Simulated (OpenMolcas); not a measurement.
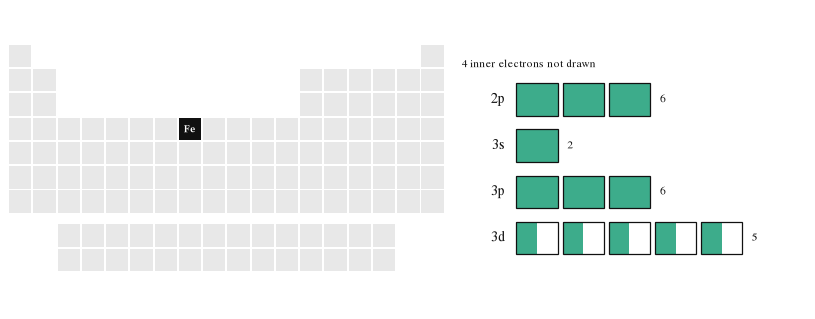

Left, the place of iron in the periodic table; right, the outer shells of the leading configuration of the lowest level: a box for each of the 2l + 1 orbitals, shaded by the share of the shell that is filled, with the electron count at the right.

# Multiconfigurational calculation, with input and output: Fe³⁺

System: Fe³⁺, among 6 point charges of −2 e at 2.02 Å, tetragonal octahedron (D4h), axial distortion 1.08, whose field is part of the energies.
Method: state-averaged SS-CASPT2, IPEA shift 0.25, imaginary shift 0.1 hartree, closed shells 3s 3p correlated, active space 5 electrons in the shell 3d, basis ANO-RCC-VDZP, DKH2 scalar Hamiltonian, spin-orbit coupling by RASSI with atomic mean-field integrals (OpenMolcas).

Log (extracts):
```
--- CASPT2 ---
Orbital specifications:
      -----------------------

      Symmetry species                           1   2
                                                ag  au
      Frozen orbitals                            2   3
      Inactive orbitals                          1   3
      Active orbitals                            5   0
      Secondary orbitals                         7  13
      Deleted orbitals                           0   0
      Number of basis functions                 15  19
Type of calculation                        SS-CASPT2
      Fock operator                              state-specific
      IPEA shift                                 0.25
      Real shift                                 0.00
      Imaginary shift                            0.10
      The input orbitals will be transformed to quasi-canonical
Reference energy:       -1278.6778326056
      E2 (Non-variational):      -0.2635216123
      Shift correction:          -0.0000742170
      E2 (Variational):          -0.2635958293
      Total energy:           -1278.9414284349
      Residual norm:              0.0000004319
      Reference weight:           0.96124
      Contributions to the CASPT2 correlation energy
      Active & Virtual Only:         -0.0518226583
      One Inactive Excited:          -0.1358580123
      Two Inactive Excited:          -0.0758409417
::    CASPT2 Root  1     Total energy:  -1278.94142843
--- CASPT2 ---
Orbital specifications:
      -----------------------

      Symmetry species                           1   2
                                                ag  au
      Frozen orbitals                            2   3
      Inactive orbitals                          1   3
      Active orbitals                            5   0
      Secondary orbitals                         7  13
      Deleted orbitals                           0   0
      Number of basis functions                 15  19
Type of calculation                        SS-CASPT2
      Fock operator                              state-specific
      IPEA shift                                 0.25
      Real shift                                 0.00
      Imaginary shift                            0.10
      The input orbitals will be transformed to quasi-canonical
Reference energy:       -1278.5129199322
      E2 (Non-variational):      -0.2751358382
      Shift correction:          -0.0000871075
      E2 (Variational):          -0.2752229457
      Total energy:           -1278.7881428779
      Residual norm:              0.0000007810
      Reference weight:           0.95856
      Contributions to the CASPT2 correlation energy
      Active & Virtual Only:         -0.0565142470
      One Inactive Excited:          -0.1413374662
      Two Inactive Excited:          -0.0772841250
Reference energy:       -1278.5128250685
      E2 (Non-variational):      -0.2756007657
      Shift correction:          -0.0000877611
      E2 (Variational):          -0.2756885268
      Total energy:           -1278.7885135953
      Residual norm:              0.0000009568
      Reference weight:           0.95833
      Contributions to the CASPT2 correlation energy
      Active & Virtual Only:         -0.0566131071
      One Inactive Excited:          -0.1420620656
      Two Inactive Excited:          -0.0769255930
::    CASPT2 Root  1     Total energy:  -1278.78814288
::    CASPT2 Root  2     Total energy:  -1278.78851360
::    CASPT2 Root  3     Total energy:  -1278.78851359
::    CASPT2 Root  4     Total energy:  -1278.78561788
::    CASPT2 Root  5     Total energy:  -1278.78561788
::    CASPT2 Root  6     Total energy:  -1278.78414351
::    CASPT2 Root  7     Total energy:  -1278.78388698
::    CASPT2 Root  8     Total energy:  -1278.78308300
::    CASPT2 Root  9     Total energy:  -1278.78209731
::    CASPT2 Root 10     Total energy:  -1278.76195910
::    CASPT2 Root 11     Total energy:  -1278.76195910
::    CASPT2 Root 12     Total energy:  -1278.75552166
::    CASPT2 Root 13     Total energy:  -1278.75328553
::    CASPT2 Root 14     Total energy:  -1278.75273508
::    CASPT2 Root 15     Total energy:  -1278.75232484
::    CASPT2 Root 16     Total energy:  -1278.75232484
::    CASPT2 Root 17     Total energy:  -1278.74965771
::    CASPT2 Root 18     Total energy:  -1278.68454940
::    CASPT2 Root 19     Total energy:  -1278.68447698
::    CASPT2 Root 20     Total energy:  -1278.68447698
::    CASPT2 Root 21     Total energy:  -1278.68307416
::    CASPT2 Root 22     Total energy:  -1278.67740325
::    CASPT2 Root 23     Total energy:  -1278.67526632
::    CASPT2 Root 24     Total energy:  -1278.67526632
--- CASPT2 ---
Orbital specifications:
      -----------------------

      Symmetry species                           1   2
                                                ag  au
      Frozen orbitals                            2   3
      Inactive orbitals                          1   3
      Active orbitals                            5   0
      Secondary orbitals                         7  13
      Deleted orbitals                           0   0
      Number of basis functions                 15  19
Type of calculation                        SS-CASPT2
      Fock operator                              state-specific
      IPEA shift                                 0.25
      Real shift                                 0.00
      Imaginary shift                            0.10
      The input orbitals will be transformed to quasi-canonical
Reference energy:       -1278.4425609588
      E2 (Non-variational):      -0.2761162486
      Shift correction:          -0.0000932446
      E2 (Variational):          -0.2762094932
      Total energy:           -1278.7187704519
      Residual norm:              0.0000003396
      Reference weight:           0.95780
      Contributions to the CASPT2 correlation energy
      Active & Virtual Only:         -0.0551980393
      One Inactive Excited:          -0.1503991498
      Two Inactive Excited:          -0.0705190594
Reference energy:       -1278.4414702755
      E2 (Non-variational):      -0.2762440001
      Shift correction:          -0.0000923145
      E2 (Variational):          -0.2763363147
      Total energy:           -1278.7178065902
      Residual norm:              0.0000006373
      Reference weight:           0.95778
      Contributions to the CASPT2 correlation energy
      Active & Virtual Only:         -0.0549504746
      One Inactive Excited:          -0.1511624669
      Two Inactive Excited:          -0.0701310586
::    CASPT2 Root  1     Total energy:  -1278.71877045
::    CASPT2 Root  2     Total energy:  -1278.71780659
::    CASPT2 Root  3     Total energy:  -1278.71780659
::    CASPT2 Root  4     Total energy:  -1278.71602406
::    CASPT2 Root  5     Total energy:  -1278.71423219
::    CASPT2 Root  6     Total energy:  -1278.71417869
::    CASPT2 Root  7     Total energy:  -1278.71417869
::    CASPT2 Root  8     Total energy:  -1278.71537089
::    CASPT2 Root  9     Total energy:  -1278.71313957
::    CASPT2 Root 10     Total energy:  -1278.71313957
::    CASPT2 Root 11     Total energy:  -1278.71221471
::    CASPT2 Root 12     Total energy:  -1278.71212491
::    CASPT2 Root 13     Total energy:  -1278.70996915
::    CASPT2 Root 14     Total energy:  -1278.70686089
::    CASPT2 Root 15     Total energy:  -1278.70418562
::    CASPT2 Root 16     Total energy:  -1278.70418562
::    CASPT2 Root 17     Total energy:  -1278.70013682
::    CASPT2 Root 18     Total energy:  -1278.69861159
::    CASPT2 Root 19     Total energy:  -1278.69220537
::    CASPT2 Root 20     Total energy:  -1278.69220537
::    CASPT2 Root 21     Total energy:  -1278.68996735
::    CASPT2 Root 22     Total energy:  -1278.68443449
::    CASPT2 Root 23     Total energy:  -1278.68568815
::    CASPT2 Root 24     Total energy:  -1278.68568816
::    CASPT2 Root 25     Total energy:  -1278.67954998
::    CASPT2 Root 26     Total energy:  -1278.67032347
::    CASPT2 Root 27     Total energy:  -1278.67046212
::    CASPT2 Root 28     Total energy:  -1278.67046212
::    CASPT2 Root 29     Total energy:  -1278.66786571
::    CASPT2 Root 30     Total energy:  -1278.66465198
```

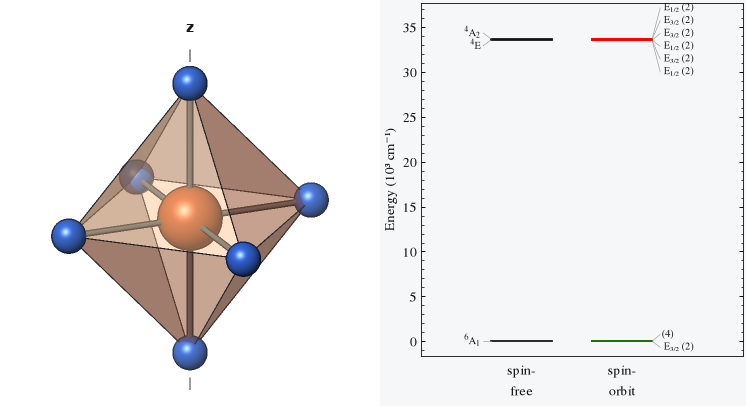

Fe³⁺ (3d⁵) among 6 point charges of −2 e at 2.02 Å, arranged as: tetragonal octahedron (D4h), axial distortion 1.08, with its levels. Labels give the representation in O, Td, D4 or D3 as the site allows (double group for half-integer spin) where it could be assigned and, in brackets, the degeneracy; spin-free states, where drawn, share the zero of the spin-orbit levels. The ground level is E₃/₂, a Kramers doublet, 100 % from states of spin multiplicity 6. Its principal g values are 0.03, 0.03 and 10.01, easy-axis. The next level lies at 0.073 cm⁻¹. The lowest spin-free state is ⁶A₁, from the free-ion S term.

Input file:
```
&GATEWAY
Coord
1

Fe 0.0 0.0 0.0
Basis=ANO-RCC-VDZP
Group=XYZ
NoMove
AngMom=0.0 0.0 0.0
AMFI
XField
3 Angstrom 0
2.020000 0.000000 0.000000 -2.000000
0.000000 2.020000 0.000000 -2.000000
0.000000 0.000000 2.181600 -2.000000
&SEWARD
&RASSCF
FileOrb=start.orb
Symmetry=1
Spin=6
nActEl=5 0 0
Inactive=3 6
Ras2=5 0
CIRoot=1 1 1
SDav=1
CIMx=300
Iter=120 100
PrWF=0.3
OrbListing=Nothing
MaxOrb=0
>>> COPY $Project.JobIph JOB001
&RASSCF
FileOrb=start.orb
Symmetry=1
Spin=4
nActEl=5 0 0
Inactive=3 6
Ras2=5 0
CIRoot=24 24 1
SDav=24
CIMx=300
Iter=120 100
PrWF=0.3
OrbListing=Nothing
MaxOrb=0
>>> COPY $Project.JobIph JOB002
&RASSCF
FileOrb=start.orb
Symmetry=1
Spin=2
nActEl=5 0 0
Inactive=3 6
Ras2=5 0
CIRoot=75 75 1
SDav=75
CIMx=300
Iter=120 100
PrWF=0.3
OrbListing=Nothing
MaxOrb=0
>>> COPY $Project.JobIph JOB003
&RASSI
NrOfJobIphs=3 1 24 75
1
1 2 3 4 5 6 7 8 9 10 11 12 13 14 15 16 17 18 19 20 21 22 23 24
1 2 3 4 5 6 7 8 9 10 11 12 13 14 15 16 17 18 19 20 21 22 23 24 25 26 27
28 29 30 31 32 33 34 35 36 37 38 39 40 41 42 43 44 45 46 47 48 49 50 51
52 53 54 55 56 57 58 59 60 61 62 63 64 65 66 67 68 69 70 71 72 73 74 75
IphNames
JOB001
JOB002
JOB003
EJob
SpinOrbit
DIPRint=1.0
SOCoupling=1000.0
Subsets=2
Property=9
'ANGMOM' 1 'ANGMOM' 2 'ANGMOM' 3 'MLTPL  1' 1 'MLTPL  1' 2 'MLTPL  1' 3
'AMFI' 1 'AMFI' 2 'AMFI' 3
SOProperty=3
'ANGMOM' 1 'ANGMOM' 2 'ANGMOM' 3
>>> COPY JOB001 $Project.JobIph
&CASPT2
Multistate=1 1
Frozen=2 3
IPEA=0.25
Imaginary=0.1
MaxIter=60
WThr=0.0 0.3 0.05
PrWF=0.5
NoMix
>>> COPY JOB002 $Project.JobIph
&CASPT2
Multistate=24 1 2 3 4 5 6 7 8 9 10 11 12 13 14 15 16 17 18 19 20 21 22
23 24
NoMult
Frozen=2 3
IPEA=0.25
Imaginary=0.1
MaxIter=60
WThr=0.0 0.3 0.05
PrWF=0.5
NoMix
>>> COPY JOB003 $Project.JobIph
&CASPT2
Multistate=75 1 2 3 4 5 6 7 8 9 10 11 12 13 14 15 16 17 18 19 20 21 22
23 24 25 26 27 28 29 30 31 32 33 34 35 36 37 38 39 40 41 42 43 44 45 46
47 48 49 50 51 52 53 54 55 56 57 58 59 60 61 62 63 64 65 66 67 68 69 70
71 72 73 74 75
NoMult
Frozen=2 3
IPEA=0.25
Imaginary=0.1
MaxIter=60
WThr=0.0 0.3 0.05
PrWF=0.5
NoMix
```

The file start.orb holds starting orbitals from an earlier step. A driver script formed the levels outside the program, from RASSI's spin-orbit matrix and the CASPT2 energies (for multi-state variants, the effective Hamiltonian), averaged over the components of each term or state. The log and the time are those of the CASPT2 step.

Command:
```bash
OMP_NUM_THREADS=1 MOLCAS_MEM=1689 MOLCAS_PROJECT=a pymolcas a.inp > a.log  # once for each step of the input, in one work folder
```

Key numbers:

- outcome: converged
- energy of the lowest spin-free term: −1278.94143 hartree
- energy of the lowest spin-orbit level: −1278.94157 hartree
- CASPT2 correlation energy: −0.2636 hartree
- largest spread among components of a term: 0.0 cm⁻¹
- lowest reference weight: 0.949
- hardware: 1 thread of Arm Neoverse V2, 24 GiB of memory available, shared host
- wall time: 5.6 s

Remarks:

Caveats: point charges lack covalency, field too small at true ligand charges; small active space favours high spin, ground spin may be wrong.
